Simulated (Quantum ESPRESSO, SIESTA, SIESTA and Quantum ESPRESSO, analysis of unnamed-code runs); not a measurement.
**Al2O3 (R-3c):Si_Al, a ladder of methods on one cell (SIESTA and Quantum ESPRESSO)**

We place the charge-transition levels of Si_Al in Al2O3 (R-3c) with atom-centred orbitals, then repeat the energies at other levels of method to see what holds. Model: a cell of 80 host atoms with 1 Al taken out and 1 Si put in.

Calculated with SIESTA and Quantum ESPRESSO; SIESTA numerical-orbital DFT, PBEsol, DZP basis, PseudoDojo 0.4.1 potentials converted to PSML; charged supercells in a uniform background, point-charge correction with alignment at far sites.

Experimental background.

For Al2O3, alpha (corundum) (high-purity reference sample), “Multi-petahertz electron interference in Cr:Al2O3 solid-state material” (2018, pmc:5906618) quotes earlier work: band gap (optical band gap of host from absorption) 8.7 eV [literature value quoted for a high-purity sample; optical absorption edge, temperature …].

### Step 1. The structure

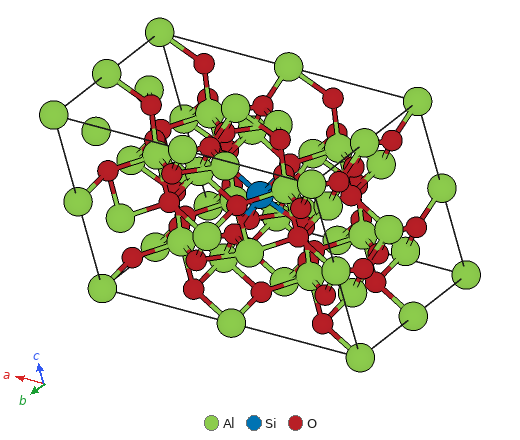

Start, viewed from a free direction; aluminium green, silicon blue, oxygen red. Bonds to atoms that aren't drawn are left out. Some periodic images of atoms are drawn too.

The cell holds 80 atoms: 31 Al, 1 Si and 48 O. Its edges and angles: a = 10.305 Å, b = 10.305 Å, c = 10.305 Å, α = 55.5°, β = 55.5°, γ = 55.5°. It derives from Al2O3 (space group R-3c). Nearest the centre at fractional (0.426, 0.426, 0.426): Si2 at 0.00 Å, O20 at 1.87 Å, O26 at 1.87 Å, O49 at 1.87 Å, O18 at 1.98 Å, O25 at 1.98 Å, O47 at 1.98 Å, Al1 at 2.68 Å.

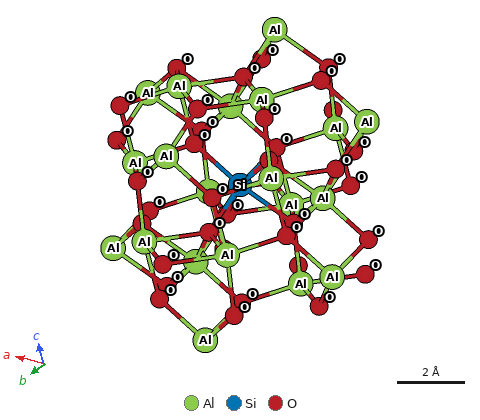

The atoms within 5 Å of the centre.

Coordinates:

```
CELL_PARAMETERS angstrom
4.79850 2.77042 8.68872
-4.79850 2.77042 8.68872
0.00000 -5.54083 8.68872
ATOMIC_POSITIONS crystal
Al 0.32365 0.32365 0.32365
Si 0.42635 0.42635 0.42635
Al 0.07365 0.07365 0.07365
Al 0.17635 0.17635 0.17635
O 0.22239 0.02761 0.37500
O 0.47239 0.12500 0.27761
O 0.02761 0.37500 0.22239
O 0.37500 0.22239 0.02761
O 0.12500 0.27761 0.47239
O 0.27761 0.47239 0.12500
Al 0.32365 0.32365 0.82365
Al 0.42635 0.42635 0.92635
Al 0.07365 0.07365 0.57365
Al 0.17635 0.17635 0.67635
O 0.22239 0.02761 0.87500
O 0.47239 0.12500 0.77761
O 0.02761 0.37500 0.72239
O 0.37500 0.22239 0.52761
O 0.12500 0.27761 0.97239
O 0.27761 0.47239 0.62500
Al 0.32365 0.82365 0.32365
Al 0.42635 0.92635 0.42635
Al 0.07365 0.57365 0.07365
Al 0.17635 0.67635 0.17635
O 0.22239 0.52761 0.37500
O 0.47239 0.62500 0.27761
O 0.02761 0.87500 0.22239
O 0.37500 0.72239 0.02761
O 0.12500 0.77761 0.47239
O 0.27761 0.97239 0.12500
Al 0.32365 0.82365 0.82365
Al 0.42635 0.92635 0.92635
Al 0.07365 0.57365 0.57365
Al 0.17635 0.67635 0.67635
O 0.22239 0.52761 0.87500
O 0.47239 0.62500 0.77761
O 0.02761 0.87500 0.72239
O 0.37500 0.72239 0.52761
O 0.12500 0.77761 0.97239
O 0.27761 0.97239 0.62500
Al 0.82365 0.32365 0.32365
Al 0.92635 0.42635 0.42635
Al 0.57365 0.07365 0.07365
Al 0.67635 0.17635 0.17635
O 0.72239 0.02761 0.37500
O 0.97239 0.12500 0.27761
O 0.52761 0.37500 0.22239
O 0.87500 0.22239 0.02761
O 0.62500 0.27761 0.47239
O 0.77761 0.47239 0.12500
Al 0.82365 0.32365 0.82365
Al 0.92635 0.42635 0.92635
Al 0.57365 0.07365 0.57365
Al 0.67635 0.17635 0.67635
O 0.72239 0.02761 0.87500
O 0.97239 0.12500 0.77761
O 0.52761 0.37500 0.72239
O 0.87500 0.22239 0.52761
O 0.62500 0.27761 0.97239
O 0.77761 0.47239 0.62500
Al 0.82365 0.82365 0.32365
Al 0.92635 0.92635 0.42635
Al 0.57365 0.57365 0.07365
Al 0.67635 0.67635 0.17635
O 0.72239 0.52761 0.37500
O 0.97239 0.62500 0.27761
O 0.52761 0.87500 0.22239
O 0.87500 0.72239 0.02761
O 0.62500 0.77761 0.47239
O 0.77761 0.97239 0.12500
Al 0.82365 0.82365 0.82365
Al 0.92635 0.92635 0.92635
Al 0.57365 0.57365 0.57365
Al 0.67635 0.67635 0.67635
O 0.72239 0.52761 0.87500
O 0.97239 0.62500 0.77761
O 0.52761 0.87500 0.72239
O 0.87500 0.72239 0.52761
O 0.62500 0.77761 0.97239
O 0.77761 0.97239 0.62500
```

Screening for the image-charge correction: ε∞ = (3.25, 3.25, 3.21), ε0 = (9.30, 9.30, 11.25), from a response run on this crystal (DFPT, PBEsol, Quantum ESPRESSO) at that run's own cell.

The cell's shortest repeat is 9.6 Å.

The primitive cell was relaxed at this level beforehand, to 86.63 Å³.

The defect-free supercell was relaxed beforehand, from displaced atoms: they ended at most 0.01 Å from the sites they started about, so the symmetric structure holds.

### Step 2. Band edges

Levels are counted from the valence top, which comes from the unit cell, dense mesh; the energy of the host comes from the defect-free supercell at the defects' own k-points, so that the host's part of the sampling error cancels.

host.fdf reads:

```
SystemName                      Al2O3
SystemLabel                     host
NumberOfSpecies                 2
NumberOfAtoms                   10
%block ChemicalSpeciesLabel
  1   13 Al
  2    8 O
%endblock ChemicalSpeciesLabel
LatticeConstant                 1.0 Ang
%block LatticeVectors
     2.399251000     1.385208000     4.344362000
    -2.399251000     1.385208000     4.344362000
     0.000000000    -2.770417000     4.344362000
%endblock LatticeVectors
AtomicCoordinatesFormat         Fractional
%block AtomicCoordinatesAndAtomicSpecies
     0.647298456     0.647298456     0.647298583  1
     0.852701484     0.852701484     0.852701537  1
     0.147298516     0.147298516     0.147298463  1
     0.352701544     0.352701544     0.352701417  1
     0.444775926     0.055223937     0.750000022  2
     0.944776004     0.250000009     0.555224102  2
     0.055223996     0.749999991     0.444775898  2
     0.749999993     0.444775987     0.055223905  2
     0.250000007     0.555224013     0.944776095  2
     0.555224074     0.944776063     0.249999978  2
%endblock AtomicCoordinatesAndAtomicSpecies
%block kgrid.MonkhorstPack
    8   0   0  0.00
    0   8   0  0.00
    0   0   8  0.00
%endblock kgrid.MonkhorstPack
XC.Functional                   GGA
XC.Authors                      PBEsol
PAO.BasisSize                   DZP
PAO.EnergyShift                 0.005 Ry
Mesh.Cutoff                     300 Ry
OccupationFunction              FD
ElectronicTemperature           0.01 eV
MaxSCFIterations                150
SCF.MustConverge                true
SCF.Mixer.Method                Pulay
SCF.Mixer.Weight                0.2
SCF.Mixer.History               10
SCF.DM.Tolerance                1.0e-4
SCF.H.Tolerance                 1.0e-3 eV
WriteForces                     true
Charge.Mulliken                 end
```

Launch:

```
> OMP_NUM_THREADS=1 siesta host.fdf > host.out
```

The log of the run:

```text
Version         : 5.4.2

                           ***********************
                           *  WELCOME TO SIESTA  *
                           ***********************

[...]
reinit: Reading from file host.fdf

reinit: -----------------------------------------------------------------------
reinit: System Name: Al2O3
reinit: -----------------------------------------------------------------------
reinit: System Label: host
reinit: -----------------------------------------------------------------------

initatom: Reading input for the pseudopotentials and atomic orbitals ----------
Species number:   1 Atomic number:   13 Label: Al
Species number:   2 Atomic number:    8 Label: O

[... pseudopotential checks and orbital generation ...]

prinput: Basis input

PAO.BasisType split

%block ChemicalSpeciesLabel
    1   13 Al                      # Species index, atomic number, species label
    2    8 O                       # Species index, atomic number, species label
%endblock ChemicalSpeciesLabel

%block PAO.Basis                 # Define Basis set
# WARNING: This information might be incomplete!
[...]
siesta:       Hartree =     723.783037
siesta:         Exch. =    -742.901712
siesta:         Corr. =     -66.348275
siesta:   Exch.-corr. =    -809.249987
siesta:  Ion-electron =   -3237.201033
siesta:       Ion-ion =   -1590.741006
siesta:         Total =   -2959.489365
siesta:         Fermi =      -8.009341
[...]
siesta: Stress tensor (static) (eV/Ang**3):
siesta:     0.000136   -0.000000    0.000000
siesta:    -0.000000    0.000136   -0.000000
siesta:     0.000000   -0.000000    0.000131
[...]
siesta: Cell volume =         86.629945 Ang**3
[...]
siesta: Pressure (static):
siesta:                Solid            Molecule  Units
siesta:          -0.00000147         -0.00000153  Ry/Bohr**3
siesta:          -0.00013463         -0.00014063  eV/Ang**3
siesta:          -0.21570807         -0.22532019  kBar
[...]
mulliken: Qtot =       48.000

Mulliken Atomic Populations:
Atom #   charge [q] valence [e]  Species
     1     0.612547    2.387453  Al
     2     0.612547    2.387453  Al
     3     0.612547    2.387453  Al
     4     0.612547    2.387453  Al
     5    -0.408365    6.408365  O
     6    -0.408364    6.408364  O
     7    -0.408364    6.408364  O
     8    -0.408364    6.408364  O
     9    -0.408364    6.408364  O
    10    -0.408365    6.408365  O
 Total    -0.000000

Job completed
```

Run time: 2.5 min. Hardware: 1 MPI rank of Arm Neoverse V1, shared host; peak memory 0.37 GiB.

The gap at this level is 5.88 eV.

Test of the sampling: at one point at (¼, ¼, ¼) the host's energy lies 3 meV an atom above its value on the primitive cell's dense mesh, close enough for the relaxations.

[end of part 1 of 4]

[Logs are printed without paths, hosts, clocks, repeated set-up lines and the standing remarks that a program may print on its own settings, such as how far it seeks lower states.]

[Hosts, paths, dates, database ids (printed as entryN), source tags and the programs' standing remarks are cut or masked in the printed files.]

[For some hosts the program warned that the k-mesh of the response run may be too coarse for force constants and the static dielectric constant; such warnings are not shown here.]

[Charge tables in the logs are Mulliken or Hirshfeld populations, whose sizes and signs can differ; where basis functions stand at a vacancy, SIESTA counts their charge against the missing atom's valence.]

[In relaxation paths of CP2K, step 0 can be the structure after the first move, since the trajectory file begins there, and the last row can be the final structure solved once more.]

[This study's Quantum ESPRESSO runs used version 7.5.]
